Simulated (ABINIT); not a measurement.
# Quasiparticle gap of Mg2Si (Fm-3m) in ABINIT, part 3 of 3

Wanted: ground state, empty states, screening and self-energy for Mg2Si (Fm-3m).

ABINIT 10.8.3; LDA and many-body steps on it, plane waves. Known limits of the many-body steps: not at the basis limit; mesh may overstate the screening; coarse k mesh.

So far. Step 4 (Empty states on the mesh, 4×4×4 mesh, 240 bands): On this mesh the gap is 0.158 eV. Step 5 (Screening, 4×4×4 mesh, 232 bands, screening to 179.6 eV): Local fields lower ε∞ by 12 %.

## Step 6: Self-energy, 4×4×4 mesh, 232 bands, screening to 179.6 eV

The self-energy is evaluated for the states that the input lists, and the levels follow from it, in one-shot runs by the linearised quasiparticle equation.

This step: G0W0 on LDA, plane waves, norm-conserving pseudopotentials.

Contents of run.abi:

```
acell 3*1.0 Angstrom
rprim 
  -0.000000000000 3.175000000000 3.175000000000
  3.175000000000 -0.000000000000 3.175000000000
  3.175000000000 3.175000000000 -0.000000000000
ntypat 2
znucl 12 14
natom 3
typat 1 1 2
xred 
  0.250000000000 0.250000000000 0.250000000000
  0.750000000000 0.750000000000 0.750000000000
  0.000000000000 0.000000000000 0.000000000000
pp_dirpath "pseudos"
pseudos "Mg.upf, Si.upf"
ecut 38
ngkpt 4 4 4
nshiftk 1
shiftk 0 0 0
kptopt 1
chksymbreak 0
istwfk *1
occopt 1
irdwfk 1
optdriver 4
nband 232
gwcalctyp 0
ecutsigx 38
symsigma 1
nkptgw 8
kptgw 
  0.0000000000 0.0000000000 0.0000000000
  0.2500000000 0.0000000000 0.0000000000
  0.5000000000 0.0000000000 0.0000000000
  0.2500000000 0.2500000000 0.0000000000
  0.5000000000 0.2500000000 0.0000000000
  -0.2500000000 0.2500000000 0.0000000000
  0.5000000000 0.5000000000 0.0000000000
  -0.2500000000 0.5000000000 0.2500000000
bdgw 
  9 16
  9 16
  9 16
  9 16
  9 16
  9 16
  9 16
  9 16
ecuteps 6.6
irdscr 1
ppmodel 1
indata_prefix "in"
outdata_prefix "out"
tmpdata_prefix "tmp"
```

Command:

```
OMP_NUM_THREADS=1 mpirun -n 4 abinit run.abi > log
```

Numbers of over 12 decimals in the logs are rounded to 6 here.

The log of the run:

```text
.Version 10.8.3 of ABINIT. v10.8.2 released Aug 2026.

 Symmetries : space group Fm -3 m (#225); Bravais cF (face-center cubic)
[... echo of the input left out ...]
== DATASET  1 ==================================================================
-   mpi_nproc: 4, omp_nthreads: 1 (-1 if OMP is not activated)

--- !DatasetInfo
iteration_state: {dtset: 1, }
dimensions: {natom: 3, nkpt: 8, mband: 232, nsppol: 1, nspinor: 1, nspden: 1, mpw: 4909, }
cutoff_energies: {ecut:  38.0, pawecutdg:  -1.0, }
electrons: {nelect:   2.40000000E+01, charge:   0.00000000E+00, occopt:   1.00000000E+00, tsmear:   1.00000000E-02, }

 SIGMA: Calculation of the GW corrections

 Based on a program developped by R.W. Godby, V. Olevano, G. Onida, and L. Reining.
 Incorporated in ABINIT by V. Olevano, G.-M. Rignanese, and M. Torrent.
.Using double precision arithmetic ; gwpc =  8

[... cell and pseudopotentials left out ...]
--------------------------------------------------------------------------------

 ==== K-mesh for the wavefunctions ====
 Number of points in the irreducible wedge :     8
[... list of points left out ...]
 Together with 48 symmetry operations and time-reversal symmetry
 yields    64 points in the full Brillouin Zone.

 ==== Q-mesh for screening function ====
 Number of points in the irreducible wedge :     8
[... list of points left out ...]
 Together with 48 symmetry operations and time-reversal symmetry
 yields    64 points in the full Brillouin Zone.

 vcoul_init : cutoff-mode = AUXILIARY_FUNCTION
 q-points for optical limit:   1
     1)      0.000010    0.000020    0.000030
 setmesh: FFT mesh size selected  =    48x   48x   48
          total number of points  =       110592

 Number of electrons calculated from density =   24.0000; Expected =   24.0000
 average of density, n =  0.055559
 r_s =    1.6257
 omega_plasma =   22.7370 [eV]

 === KS Band Gaps ===
  >>>> For spin  1
   Minimum direct gap =   1.7134 [eV], located at k-point      :   0.0000  0.0000  0.0000
   Fundamental gap    =   0.1581 [eV], Top of valence bands at :   0.0000  0.0000  0.0000
                                       Bottom of conduction at :   0.5000  0.5000  0.0000
 SIGMA fundamental parameters:
 PLASMON POLE MODEL  1
 number of plane-waves for SigmaX                 4909
 number of plane-waves for SigmaC and W            339
 number of plane-waves for wavefunctions          4909
 number of bands                                   232
 number of independent spin polarizations            1
 number of spinorial components                      1
 number of k-points in IBZ                           8
 number of q-points in IBZ                           8
 number of symmetry operations                      48
 number of k-points in BZ                           64
 number of q-points in BZ                           64
 number of frequencies for dSigma/dE                 9
 frequency step for dSigma/dE [eV]                0.25
 number of omega for Sigma on real axis              0
 max omega for Sigma on real axis  [eV]           0.00
 zcut for avoiding poles [eV]                     0.10

 EPSILON^-1 parameters (SCR file):
 dimension of the eps^-1 matrix on file            339
 dimension of the eps^-1 matrix used               339
 number of plane-waves for wavefunctions          4909
 number of bands                                   232
 number of q-points in IBZ                           8
 number of frequencies                               2
 number of real frequencies                          1
 number of imag frequencies                          1

 matrix elements of self-energy operator (all in [eV])

 Perturbative Calculation

--- !SelfEnergy_ee
iteration_state: {dtset: 1, }
kpoint     : [   0.000,    0.000,    0.000, ]
spin       : 1
KS_gap     :    1.713
QP_gap     :    2.266
Delta_QP_KS:    0.552
data: !SigmaeeData |
     Band     E0 <VxcDFT>   SigX SigC(E0)      Z dSigC/dE  Sig(E)    E-E0       E
        9  -5.020  -9.900 -15.790   5.916   0.527  -0.898  -9.886   0.014  -5.007
       10   4.116 -10.093 -11.346   0.461   0.753  -0.328 -10.690  -0.596   3.519
       11   4.116 -10.093 -11.346   0.461   0.753  -0.328 -10.690  -0.596   3.519
       12   4.116 -10.093 -11.346   0.461   0.753  -0.328 -10.690  -0.596   3.519
       13   5.829  -9.450  -5.237  -4.270   0.763  -0.310  -9.494  -0.044   5.785
       14   6.620  -9.732  -5.448  -4.013   0.763  -0.310  -9.525   0.207   6.826
       15   6.620  -9.732  -5.448  -4.013   0.763  -0.310  -9.525   0.207   6.826
       16   6.620  -9.732  -5.448  -4.013   0.763  -0.310  -9.525   0.207   6.826

--- !SelfEnergy_ee
iteration_state: {dtset: 1, }
kpoint     : [   0.250,    0.000,    0.000, ]
spin       : 1
KS_gap     :    1.969
QP_gap     :    2.645
Delta_QP_KS:    0.677
data: !SigmaeeData |
     Band     E0 <VxcDFT>   SigX SigC(E0)      Z dSigC/dE  Sig(E)    E-E0       E
        9  -4.479 -10.015 -15.661   5.473   0.595  -0.681 -10.118  -0.103  -4.582
       10   1.295  -9.686 -11.926   1.547   0.735  -0.360 -10.195  -0.509   0.786
[...]
--- !SelfEnergy_ee
iteration_state: {dtset: 1, }
kpoint     : [   0.500,    0.000,    0.000, ]
spin       : 1
KS_gap     :    1.833
QP_gap     :    2.514
Delta_QP_KS:    0.681
data: !SigmaeeData |
     Band     E0 <VxcDFT>   SigX SigC(E0)      Z dSigC/dE  Sig(E)    E-E0       E
[...]
--- !SelfEnergy_ee
iteration_state: {dtset: 1, }
kpoint     : [   0.250,    0.250,    0.000, ]
spin       : 1
KS_gap     :    2.381
QP_gap     :    3.112
Delta_QP_KS:    0.731
data: !SigmaeeData |
     Band     E0 <VxcDFT>   SigX SigC(E0)      Z dSigC/dE  Sig(E)    E-E0       E
[...]
--- !SelfEnergy_ee
iteration_state: {dtset: 1, }
kpoint     : [   0.500,    0.250,    0.000, ]
spin       : 1
KS_gap     :    2.399
QP_gap     :    3.005
Delta_QP_KS:    0.606
data: !SigmaeeData |
     Band     E0 <VxcDFT>   SigX SigC(E0)      Z dSigC/dE  Sig(E)    E-E0       E
[...]
--- !SelfEnergy_ee
iteration_state: {dtset: 1, }
kpoint     : [  -0.250,    0.250,    0.000, ]
spin       : 1
KS_gap     :    2.540
QP_gap     :    3.185
Delta_QP_KS:    0.645
data: !SigmaeeData |
     Band     E0 <VxcDFT>   SigX SigC(E0)      Z dSigC/dE  Sig(E)    E-E0       E
[...]
--- !SelfEnergy_ee
iteration_state: {dtset: 1, }
kpoint     : [   0.500,    0.500,    0.000, ]
spin       : 1
KS_gap     :    2.115
QP_gap     :    2.604
Delta_QP_KS:    0.489
data: !SigmaeeData |
     Band     E0 <VxcDFT>   SigX SigC(E0)      Z dSigC/dE  Sig(E)    E-E0       E
[...]
--- !SelfEnergy_ee
iteration_state: {dtset: 1, }
kpoint     : [  -0.250,    0.500,    0.250, ]
spin       : 1
KS_gap     :    5.320
QP_gap     :    5.644
Delta_QP_KS:    0.324
data: !SigmaeeData |
     Band     E0 <VxcDFT>   SigX SigC(E0)      Z dSigC/dE  Sig(E)    E-E0       E
[...]
12   1.441  -9.253 -11.216   1.318   0.743  -0.345  -9.732  -0.479   0.962
       13   6.761  -8.530  -4.634  -4.100   0.763  -0.310  -8.686  -0.155   6.606
       14   7.598  -9.989  -5.308  -4.494   0.753  -0.328  -9.848   0.141   7.739
       15   7.598  -9.989  -5.308  -4.494   0.753  -0.328  -9.848   0.141   7.739
       16   7.945  -8.900  -4.071  -4.749   0.753  -0.327  -8.839   0.061   8.006

 New Fermi energy :        1.422977E-01 Ha ,    3.872117E+00 eV

 === QP Band Gaps ===
  >>>> For spin  1
   Minimum direct gap =   2.2657 [eV], located at k-point      :   0.0000  0.0000  0.0000
   Fundamental gap    =   0.7061 [eV], Top of valence bands at :   0.0000  0.0000  0.0000
                                       Bottom of conduction at :   0.5000  0.5000  0.0000

== END DATASET(S) ==============================================================
================================================================================

 -outvars: echo values of variables after computation  --------
           etotal      0.0000000000E+00
            nband         232
             nkpt           8
          spgroup         225
 [... the other variables as echoed above ...]

 Calculation completed.
```

Wall time 6.9 min (4 MPI ranks of Arm Neoverse V1, shared host); peak memory 2.3 GiB; 28 min of CPU time.

This step gave:

```yaml
g0w0_gap_on_the_mesh: 0.7060 eV
starting_gap_on_the_mesh: 0.1581 eV
k_of_the_valence_top: 0, 0, 0
k_of_the_conduction_bottom: 0.5, 0.5, 0
z_at_the_valence_top: 0.753
z_at_the_conduction_bottom: 0.777
least_direct_g0w0_gap_on_the_computed_points: 2.266 eV
```

The gap on the mesh goes from 0.16 eV to 0.71 eV, a correction of +0.55 eV.

Limits: finite bands, cutoff and mesh; coarse k mesh. v1 is the top filled band, c1 the lowest empty one. Levels before and after the correction, in eV, zero at the valence-band top of each column:

```tsv
	conduction bottom	valence top
Kohn-Sham	0.16	0.00
G0W0	0.71	0.00
```

```tsv
	level	energy (eV)
Kohn-Sham	Γ v3-v1	0.000
Kohn-Sham	Γ c1	1.713
Kohn-Sham	Γ c2-c3	2.504
Kohn-Sham	(0.5 0.5 0) v3	-4.478
Kohn-Sham	(0.5 0.5 0) v2-v1	-1.956
Kohn-Sham	(0.5 0.5 0) c1	0.158
Kohn-Sham	(0.5 0.5 0) c2	0.299
Kohn-Sham	(0.5 0.5 0) c3	7.826
G0W0	Γ v3-v1	0.000
G0W0	Γ c1	2.266
G0W0	Γ c2-c3	3.307
G0W0	(0.5 0.5 0) v3	-4.355
G0W0	(0.5 0.5 0) v2-v1	-1.898
G0W0	(0.5 0.5 0) c1	0.706
G0W0	(0.5 0.5 0) c2	1.083
G0W0	(0.5 0.5 0) c3	8.269
```

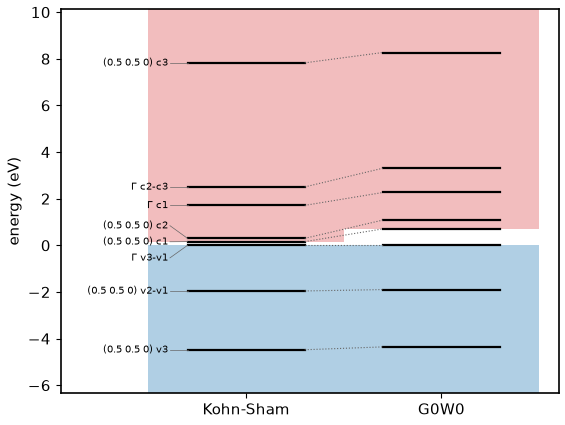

Levels before and after the correction. Shaded: valence and conduction bands.

## Step 7: Where the time went

Times are wall times on 4 MPI ranks of Arm Neoverse V1, shared host, good to a factor of about two.

```tsv
step	time	share	memory (GiB)
ground state	11 s	2 %	0.34
bands along the symmetry lines	16 s	2 %	0.35
empty states on the mesh	2.4 min	20 %	5.3
screening	2.1 min	17 %	2.2
self-energy	6.9 min	58 %	2.3
```

## Step 8: What came out

```json
{"LDA gap": "0.16 eV, indirect", "G0W0 gap on the mesh": "0.71 eV", "GW settings": "4×4×4 mesh, 232 bands, screening to 179.6 eV, Godby-Needs plasmon pole", "known limits": "not at the basis limit; mesh may overstate the screening; coarse k mesh"}
```

G0W0 moves the gap on the mesh from 0.16 eV to 0.71 eV (+0.55 eV), with Z of 0.75 and 0.78 at the edges. Local fields lower the RPA ε∞ on this mesh from 35.11 to 30.89. The dearest step here is «self-energy». Bands and cutoff are finite, so the gap is not at the basis limit. The miss can reach some tenths of an eV and take either sign; the mesh is an error of its own. The 4×4×4 mesh is coarse for this cell, which bears on the long-range parts of exchange and screening. The RPA ε∞ on this mesh reaches over 25; with a narrow direct gap a coarse mesh can overstate it, and the correction is then too small.

[Paths, hosts, dates, memory and timing lines, banners, echoed tables and standing remarks are left out of the program output.]

[Logs are printed without paths, hosts, clocks, repeated set-up lines and the standing remarks that a program may print on its own settings, such as how far it seeks lower states.]

[Runs of the session that timed out or met a known fault of the program may be left out.]

[Hosts, paths, dates, database ids (printed as entryN), source tags and the programs' standing remarks are cut or masked in the printed files.]

[G0W0 gaps are taken among the corrected bands and points alone; a level outside them can change the order at an edge.]

[Where the unnamed code stands beside ABINIT at settings called matched, ABINIT's density can come from a denser mesh and the files from another edition; pairs whose starting gaps differed by over 0.03 eV were left out, so agreement reads better than it is.]
